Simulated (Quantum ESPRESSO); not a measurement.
# CoMo: relaxation of cell and atoms (part 1 of 2)

CoMo (2 atoms in the cell), computed with Kohn-Sham DFT of a periodic cell, PBEsol, GBRV 1.5 PBEsol, spin-polarised (Quantum ESPRESSO 7.5).

The structure derives from a Materials Project entry.

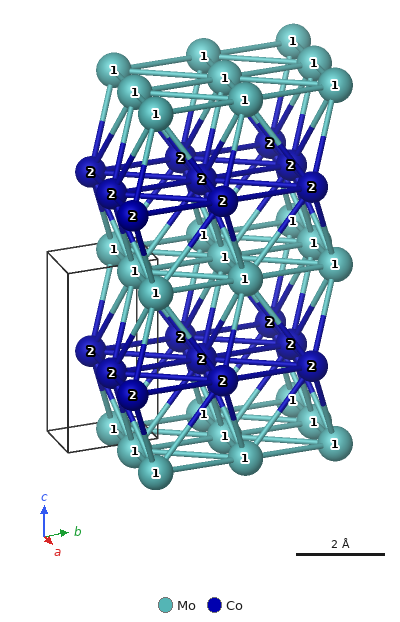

Figure 1. The structure (ball-and-stick view of the cell of the calculation, repeated 3 × 3 × 2, seen slightly off an axis; atoms are numbered from 1 in the order of the input). Near neighbours in the crystal (not all of them lie inside the picture): Mo has 6 Co at 2.61 Å and 6 Mo at 2.69 Å; Co has 6 Co at 2.69 Å and 6 Mo at 2.61 Å.

**The input**
```
&CONTROL
  calculation = 'vc-relax'
  prefix = 'pwscf'
  outdir = './tmp'
  pseudo_dir = './pseudo'
  tprnfor = .true.
  tstress = .true.
  disk_io = 'low'
  nstep = 40
  forc_conv_thr = 0.0004
  etot_conv_thr = 1d-05
/
&SYSTEM
  ibrav = 0
  nat = 2
  ntyp = 2
  ecutwfc = 64
  ecutrho = 515
  nbnd = 26
  occupations = 'smearing'
  smearing = 'fd'
  degauss = 0.00367493
  nspin = 2
  starting_magnetization(1) = 0.0714
  starting_magnetization(2) = 0.1176
/
&ELECTRONS
  conv_thr = 4d-10
  electron_maxstep = 120
  mixing_beta = 0.3
/
&IONS
  ion_dynamics = 'bfgs'
/
&CELL
  cell_dynamics = 'bfgs'
  press = 200
  press_conv_thr = 0.3
/
ATOMIC_SPECIES
Mo    95.9500 mo_pbesol_v1.uspp.F.UPF
Co    58.9332 co_pbesol_v1.2.uspp.F.UPF
CELL_PARAMETERS bohr
   5.0926756666    0.0000000000    0.0000000000
  -2.5463378332    4.4103865004    0.0000000000
   0.0000000000    0.0000000000    7.9058922301
ATOMIC_POSITIONS bohr
Mo    -0.0000000002    2.9402576671    0.0000000000
Co     2.5463378336    1.4701288333    3.9529461150
K_POINTS automatic
8 8 5 0 0 0
```

Run on 2 threads of Arm Neoverse V1, 24 GiB of memory available, shared host.

Launch command:
```bash
OMP_NUM_THREADS=1 mpirun -n 2 pw.x -nk 2 -in pw.in > pw.out
```

**Output**
```
This program is part of the open-source Quantum ESPRESSO suite
     for quantum simulation of materials; please cite
         "P. Giannozzi et al., J. Phys.:Condens. Matter 21 395502 (2009);
         "P. Giannozzi et al., J. Phys.:Condens. Matter 29 465901 (2017);
         "P. Giannozzi et al., J. Chem. Phys. 152 154105 (2020);
          URL
     in publications or presentations arising from this work. More details at

     Message from routine setup:
     using ibrav=0 with symmetry is DISCOURAGED, use correct ibrav instead

     K-points division:     npool     =       2
     Subspace diagonalization in iterative solution of the eigenvalue problem:
     a serial algorithm will be used

     G-vector sticks info
     --------------------
     sticks:   dense  smooth     PW     G-vecs:    dense   smooth      PW
     Sum         925     451    139                35073    12227    2057

     Using Slab Decomposition

     bravais-lattice index     =            0
     lattice parameter (alat)  =       5.0927  a.u.
     unit-cell volume          =     177.5716 (a.u.)^3
     number of atoms/cell      =            2
     number of atomic types    =            2
     number of electrons       =        31.00
     number of Kohn-Sham states=           26
     kinetic-energy cutoff     =      64.0000  Ry
     charge density cutoff     =     515.0000  Ry
     scf convergence threshold =      4.0E-10
     mixing beta               =       0.3000
     number of iterations used =            8  plain     mixing
     energy convergence thresh.=      1.0E-05
     force convergence thresh. =      4.0E-04
     press convergence thresh. =      3.0E-01
     Exchange-correlation= SLA  PW   PSX  PSC
                           (   1   4  10   8   0   0   0)
     nstep                     =           40

     celldm(1)=   5.092676  celldm(2)=   0.000000  celldm(3)=   0.000000
     celldm(4)=   0.000000  celldm(5)=   0.000000  celldm(6)=   0.000000

     crystal axes: (cart. coord. in units of alat)
               a(1) = (   1.000000   0.000000   0.000000 )
               a(2) = (  -0.500000   0.866025   0.000000 )
               a(3) = (   0.000000   0.000000   1.552404 )

     reciprocal axes: (cart. coord. in units 2 pi/alat)
               b(1) = (  1.000000  0.577350 -0.000000 )
               b(2) = (  0.000000  1.154701  0.000000 )
               b(3) = (  0.000000 -0.000000  0.644162 )

     PseudoPot. # 1 for Mo read from file:
     mo_pbesol_v1.uspp.F.UPF
     Pseudo is Ultrasoft + core correction, Zval = 14.0
     Generated by new atomic code, or converted to UPF format
     Using radial grid of  889 points,  6 beta functions with:
                l(1) =   0
                l(2) =   0
                l(3) =   1
                l(4) =   1
                l(5) =   2
                l(6) =   2
     Q(r) pseudized with  6 coefficients,  rinner =    1.000   1.000   1.000
                                                       1.000   1.000

     PseudoPot. # 2 for Co read from file:
     co_pbesol_v1.2.uspp.F.UPF
     Pseudo is Ultrasoft + core correction, Zval = 17.0
     Generated by new atomic code, or converted to UPF format
     Using radial grid of  863 points,  6 beta functions with:
                l(1) =   0
                l(2) =   0
                l(3) =   1
                l(4) =   1
                l(5) =   2
                l(6) =   2
     Q(r) pseudized with  8 coefficients,  rinner =    1.200   1.200   1.200
                                                       1.200   1.200

     atomic species   valence    mass     pseudopotential
     Mo               14.00    95.95000     Mo( 1.00)
     Co               17.00    58.93320     Co( 1.00)

     Starting magnetic structure
     atomic species   magnetization
     Mo              0.071
     Co              0.118

     12 Sym. Ops. (no inversion) found

   Cartesian axes

     site n.     atom                  positions (alat units)
         1        Mo     tau(   1) = (  -0.0000000   0.5773503   0.0000000  )
         2        Co     tau(   2) = (   0.5000000   0.2886751   0.7762022  )

     number of k points=    30  Fermi-Dirac smearing, width (Ry)=  0.0037
                       cart. coord. in units 2pi/alat
        k(    1) = (   0.0000000   0.0000000   0.0000000), wk =   0.0031250
        k(    2) = (   0.0000000   0.0000000   0.1288324), wk =   0.0062500
        k(    3) = (   0.0000000   0.0000000   0.2576648), wk =   0.0062500
        k(    4) = (   0.0000000   0.1443376   0.0000000), wk =   0.0187500
        k(    5) = (   0.0000000   0.1443376   0.1288324), wk =   0.0375000
        k(    6) = (   0.0000000   0.1443376   0.2576648), wk =   0.0375000
        k(    7) = (   0.0000000   0.2886751   0.0000000), wk =   0.0187500
        k(    8) = (   0.0000000   0.2886751   0.1288324), wk =   0.0375000
        k(    9) = (   0.0000000   0.2886751   0.2576648), wk =   0.0375000
        k(   10) = (   0.0000000   0.4330127   0.0000000), wk =   0.0187500
        k(   11) = (   0.0000000   0.4330127   0.1288324), wk =   0.0375000
        k(   12) = (   0.0000000   0.4330127   0.2576648), wk =   0.0375000
        k(   13) = (   0.0000000  -0.5773503   0.0000000), wk =   0.0093750
        k(   14) = (   0.0000000  -0.5773503   0.1288324), wk =   0.0187500
        k(   15) = (   0.0000000  -0.5773503   0.2576648), wk =   0.0187500
        k(   16) = (   0.1250000   0.2165064   0.0000000), wk =   0.0187500
        k(   17) = (   0.1250000   0.2165064   0.1288324), wk =   0.0375000
        k(   18) = (   0.1250000   0.2165064   0.2576648), wk =   0.0375000
        k(   19) = (   0.1250000   0.3608439   0.0000000), wk =   0.0375000
        k(   20) = (   0.1250000   0.3608439   0.1288324), wk =   0.0750000
        k(   21) = (   0.1250000   0.3608439   0.2576648), wk =   0.0750000
        k(   22) = (   0.1250000   0.5051815   0.0000000), wk =   0.0375000
        k(   23) = (   0.1250000   0.5051815   0.1288324), wk =   0.0750000
        k(   24) = (   0.1250000   0.5051815   0.2576648), wk =   0.0750000
        k(   25) = (   0.2500000   0.4330127   0.0000000), wk =   0.0187500
        k(   26) = (   0.2500000   0.4330127   0.1288324), wk =   0.0375000
        k(   27) = (   0.2500000   0.4330127   0.2576648), wk =   0.0375000
        k(   28) = (   0.2500000   0.5773503   0.0000000), wk =   0.0187500
        k(   29) = (   0.2500000   0.5773503   0.1288324), wk =   0.0375000
        k(   30) = (   0.2500000   0.5773503   0.2576648), wk =   0.0375000

     Dense  grid:    35073 G-vectors     FFT dimensions: (  40,  40,  60)

     Smooth grid:    12227 G-vectors     FFT dimensions: (  25,  25,  45)

     Check: negative core charge=   -0.000008
     Generating pointlists ...
     new r_m :   0.3990 (alat units)  2.0322 (a.u.) for type    1
     new r_m :   0.3990 (alat units)  2.0322 (a.u.) for type    2

     Initial potential from superposition of free atoms

     starting charge      29.9990, renormalised to      31.0000
     Starting wfcs are   26 randomized atomic wfcs

     Self-consistent Calculation

     iteration #  1     ecut=    64.00 Ry     beta= 0.30
     Davidson diagonalization with overlap
     ethr =  1.00E-02,  avg # of iterations =  5.2

     total energy              =    -433.64941908 Ry
     estimated scf accuracy    <      10.36861862 Ry

     total magnetization       =     0.92 Bohr mag/cell
     absolute magnetization    =     0.99 Bohr mag/cell

     iteration #  2     ecut=    64.00 Ry     beta= 0.30
     Davidson diagonalization with overlap
     ethr =  1.00E-02,  avg # of iterations =  2.2

     total energy              =    -436.98823274 Ry
     estimated scf accuracy    <      21.08102858 Ry

     total magnetization       =     0.18 Bohr mag/cell
     absolute magnetization    =     0.20 Bohr mag/cell

     iteration #  3     ecut=    64.00 Ry     beta= 0.30
     Davidson diagonalization with overlap
     ethr =  1.00E-02,  avg # of iterations =  1.9

     total energy              =    -436.62641243 Ry
     estimated scf accuracy    <       4.07212306 Ry

     total magnetization       =     0.42 Bohr mag/cell
     absolute magnetization    =     0.46 Bohr mag/cell

     iteration #  4     ecut=    64.00 Ry     beta= 0.30
     Davidson diagonalization with overlap
     ethr =  1.00E-02,  avg # of iterations =  1.4

     total energy              =    -436.65024053 Ry
     estimated scf accuracy    <      15.00865044 Ry

     total magnetization       =     0.82 Bohr mag/cell
     absolute magnetization    =     0.84 Bohr mag/cell

     iteration #  5     ecut=    64.00 Ry     beta= 0.30
     Davidson diagonalization with overlap
     ethr =  1.00E-02,  avg # of iterations =  1.0

     total energy              =    -437.60060372 Ry
     estimated scf accuracy    <       0.28746911 Ry

     total magnetization       =     0.63 Bohr mag/cell
     absolute magnetization    =     0.71 Bohr mag/cell

     iteration #  6     ecut=    64.00 Ry     beta= 0.30
     Davidson diagonalization with overlap
     ethr =  9.27E-04,  avg # of iterations =  1.0

     total energy              =    -437.54785815 Ry
     estimated scf accuracy    <       0.50337048 Ry

     total magnetization       =     0.38 Bohr mag/cell
     absolute magnetization    =     0.51 Bohr mag/cell

     iteration #  7     ecut=    64.00 Ry     beta= 0.30
     Davidson diagonalization with overlap
     ethr =  9.27E-04,  avg # of iterations =  1.0

     total energy              =    -437.58619529 Ry
     estimated scf accuracy    <       0.03358404 Ry

     total magnetization       =     0.45 Bohr mag/cell
     absolute magnetization    =     0.60 Bohr mag/cell

     iteration #  8     ecut=    64.00 Ry     beta= 0.30
     Davidson diagonalization with overlap
     ethr =  1.08E-04,  avg # of iterations =  1.0

     total energy              =    -437.58341751 Ry
     estimated scf accuracy    <       0.03701376 Ry

     total magnetization       =     0.46 Bohr mag/cell
     absolute magnetization    =     0.61 Bohr mag/cell

     iteration #  9     ecut=    64.00 Ry     beta= 0.30
     Davidson diagonalization with overlap
     ethr =  1.08E-04,  avg # of iterations =  1.0

     total energy              =    -437.58422783 Ry
     estimated scf accuracy    <       0.00189513 Ry

     total magnetization       =     0.41 Bohr mag/cell
     absolute magnetization    =     0.61 Bohr mag/cell

     iteration # 10     ecut=    64.00 Ry     beta= 0.30
     Davidson diagonalization with overlap
     ethr =  6.11E-06,  avg # of iterations =  1.7

     total energy              =    -437.58434379 Ry
     estimated scf accuracy    <       0.00085913 Ry

     total magnetization       =     0.38 Bohr mag/cell
     absolute magnetization    =     0.60 Bohr mag/cell

[... 96 further cycles ...]
     iteration # 15     ecut=    64.00 Ry     beta= 0.30
     Davidson diagonalization with overlap
     ethr =  2.66E-08,  avg # of iterations =  1.0

     total energy              =    -437.57859897 Ry
     estimated scf accuracy    <       0.00000722 Ry

     total magnetization       =     0.12 Bohr mag/cell
     absolute magnetization    =     0.17 Bohr mag/cell

     iteration # 16     ecut=    64.00 Ry     beta= 0.30
     Davidson diagonalization with overlap
     ethr =  2.33E-08,  avg # of iterations =  1.0

     total energy              =    -437.57859890 Ry
     estimated scf accuracy    <       0.00000033 Ry

     total magnetization       =     0.12 Bohr mag/cell
     absolute magnetization    =     0.16 Bohr mag/cell

     iteration # 17     ecut=    64.00 Ry     beta= 0.30
     Davidson diagonalization with overlap
     ethr =  1.05E-09,  avg # of iterations =  1.2

     total energy              =    -437.57859425 Ry
     estimated scf accuracy    <       0.00000020 Ry

     total magnetization       =     0.11 Bohr mag/cell
     absolute magnetization    =     0.16 Bohr mag/cell

     iteration # 18     ecut=    64.00 Ry     beta= 0.30
     Davidson diagonalization with overlap
     ethr =  6.37E-10,  avg # of iterations =  2.5

     total energy              =    -437.57859624 Ry
     estimated scf accuracy    <       0.00000012 Ry

     total magnetization       =     0.10 Bohr mag/cell
     absolute magnetization    =     0.14 Bohr mag/cell

     iteration # 19     ecut=    64.00 Ry     beta= 0.30
     Davidson diagonalization with overlap
     ethr =  3.87E-10,  avg # of iterations =  2.4

     total energy              =    -437.57859688 Ry
     estimated scf accuracy    <       0.00000002 Ry

     total magnetization       =     0.09 Bohr mag/cell
     absolute magnetization    =     0.13 Bohr mag/cell

     iteration # 20     ecut=    64.00 Ry     beta= 0.30
     Davidson diagonalization with overlap
     ethr =  5.76E-11,  avg # of iterations =  3.0

     total energy              =    -437.57859809 Ry
     estimated scf accuracy    <          3.1E-09 Ry

     total magnetization       =     0.09 Bohr mag/cell
     absolute magnetization    =     0.13 Bohr mag/cell

     iteration # 21     ecut=    64.00 Ry     beta= 0.30
     Davidson diagonalization with overlap
     ethr =  1.01E-11,  avg # of iterations =  2.0

     total energy              =    -437.57859811 Ry
     estimated scf accuracy    <          7.2E-10 Ry

     total magnetization       =     0.09 Bohr mag/cell
     absolute magnetization    =     0.13 Bohr mag/cell

     iteration # 22     ecut=    64.00 Ry     beta= 0.30
     Davidson diagonalization with overlap
     ethr =  2.32E-12,  avg # of iterations =  2.0

     total energy              =    -437.57859811 Ry
     estimated scf accuracy    <          2.8E-10 Ry

     total magnetization       =     0.09 Bohr mag/cell
     absolute magnetization    =     0.13 Bohr mag/cell

     iteration # 23     ecut=    64.00 Ry     beta= 0.30
     Davidson diagonalization with overlap
     ethr =  8.91E-13,  avg # of iterations =  2.0

     total energy              =    -437.57859811 Ry
     estimated scf accuracy    <          4.1E-11 Ry

     total magnetization       =     0.09 Bohr mag/cell
     absolute magnetization    =     0.13 Bohr mag/cell

     iteration # 24     ecut=    64.00 Ry     beta= 0.30
     Davidson diagonalization with overlap
     ethr =  1.31E-13,  avg # of iterations =  2.0

     Magnetic moment per site  (integrated on atomic sphere of radius R)
     atom   1 (R=0.381)  charge= 11.2055  magn= -0.0099
     atom   2 (R=0.381)  charge= 15.7450  magn=  0.1067

     End of self-consistent calculation

 ------ SPIN UP ------------

          k = 0.0000 0.0000 0.0000 (  1411 PWs)   bands (ev):

   -72.3941 -38.4952 -35.9565 -35.6793 -35.6793 -12.6547 -11.4680 -11.4680
    14.0985  16.9756  20.6488  20.6488  20.8521  21.2115  21.2115  21.7075
    21.7075  23.9151  25.5824  25.5824  33.7619  36.7619  42.0082  44.5854
    45.0092  45.0092

          k = 0.0000 0.0000 0.1327 (  1411 PWs)   bands (ev):

   -72.3941 -38.5023 -35.9468 -35.6793 -35.6793 -12.6731 -11.4681 -11.4681
    14.6022  17.0568  20.4988  20.4988  20.6564  20.9985  20.9985  22.1236
    22.1236  22.7167  25.5907  25.5907  34.8876  36.6308  41.4005  43.7697
    43.7697  45.6026

          k = 0.0000 0.0000 0.2653 (  1394 PWs)   bands (ev):

   -72.3940 -38.5136 -35.9312 -35.6792 -35.6792 -12.7027 -11.4684 -11.4684
    15.8760  16.9611  20.3085  20.4361  20.4361  20.6467  20.6467  20.8553
    22.6701  22.6701  25.5526  25.5526  36.0462  36.5345  42.3630  42.7044
    42.7044  45.1309

          k = 0.0000 0.1493 0.0000 (  1401 PWs)   bands (ev):

   -72.3911 -38.4406 -35.9530 -35.7017 -35.6850 -12.6068 -11.7975 -11.5407
    14.6590  17.4829  20.1026  20.8194  20.9069  21.0275  21.0523  21.6310
    22.3159  22.3295  25.5490  27.6827  33.6966  38.1884  40.8233  42.2877
    42.4914  43.1792

          k = 0.0000 0.1493 0.1327 (  1395 PWs)   bands (ev):

   -72.3911 -38.4466 -35.9444 -35.7020 -35.6850 -12.6227 -11.7968 -11.5410
    15.1285  17.6005  20.1183  20.4052  20.6634  20.7020  21.1129  21.7508
    22.3659  22.5510  25.4871  26.6362  35.2054  38.0618  40.2916  41.5661
    42.6122  44.1733

          k = 0.0000 0.1493 0.2653 (  1389 PWs)   bands (ev):

   -72.3911 -38.4564 -35.9306 -35.7025 -35.6849 -12.6483 -11.7958 -11.5414
    16.3076  17.5646  19.7262  19.9665  20.4372  20.6638  20.8814  21.1623
    22.7848  23.0135  25.3134  25.5334  36.9061  38.0398  39.9318  41.9404
    42.7320  45.1051

          k = 0.0000 0.2987 0.0000 (  1385 PWs)   bands (ev):

   -72.3838 -38.3065 -35.9444 -35.7554 -35.6988 -12.5554 -12.4894 -11.7126
    16.0410  17.8855  19.3830  19.7446  20.6869  20.8843  21.4145  21.5075
    22.6208  24.1292  25.4701  30.3925  33.3229  35.9568  39.4806  39.8639
    42.0176  44.1245

          k = 0.0000 0.2987 0.1327 (  1393 PWs)   bands (ev):

   -72.3838 -38.3099 -35.9388 -35.7565 -35.6988 -12.5540 -12.4984 -11.7132
    16.3195  18.0477  19.1536  19.8631  20.4831  20.7686  21.5007  21.6675
    22.7675  24.1363  25.2898  28.2476  34.8170  37.0119  39.6780  40.1738
    41.4916  44.3518

          k = 0.0000 0.2987 0.2653 (  1393 PWs)   bands (ev):

   -72.3838 -38.3154 -35.9297 -35.7585 -35.6987 -12.5499 -12.5147 -11.7141
    16.9413  18.0304  19.1147  19.6926  20.4434  20.9983  21.3620  21.4793
    23.5364  24.3411  24.8394  25.6801  36.1933  38.3729  39.8600  41.1215
    41.8468  43.8341

          k = 0.0000 0.4480 0.0000 (  1381 PWs)   bands (ev):

   -72.3766 -38.1691 -35.9358 -35.8085 -35.7125 -13.2689 -12.3692 -11.8796
    16.8875  17.8107  18.0809  20.1465  20.3452  21.0860  21.1942  22.1440
    24.6773  25.3934  26.5661  31.4732  32.4804  34.0161  37.0378  38.9021
    42.8573  43.0801

          k = 0.0000 0.4480 0.1327 (  1394 PWs)   bands (ev):

   -72.3766 -38.1694 -35.9336 -35.8106 -35.7125 -13.2654 -12.3731 -11.8805
    16.8373  17.4971  18.6806  19.6768  20.5569  20.9455  22.1237  22.1661
    24.5473  24.8827  26.6491  29.2536  32.5438  35.9880  37.9772  38.9957
    40.7269  44.9942

          k = 0.0000 0.4480 0.2653 (  1402 PWs)   bands (ev):

   -72.3766 -38.1699 -35.9298 -35.8142 -35.7125 -13.2596 -12.3796 -11.8820
    16.7949  17.3129  18.9831  19.5399  21.0287  21.1317  22.0214  23.4501
    24.1117  24.4479  26.3768  26.7060  33.2564  37.2443  38.3906  40.1736
    40.2911  43.3489

          k =-0.0000-0.5973-0.0000 (  1388 PWs)   bands (ev):
```

The PBEsol cell relaxation behind this (2 atoms in its input) took 3.7 min of wall time on 2 MPI ranks of Arm Neoverse V1. The machine was shared with other jobs.
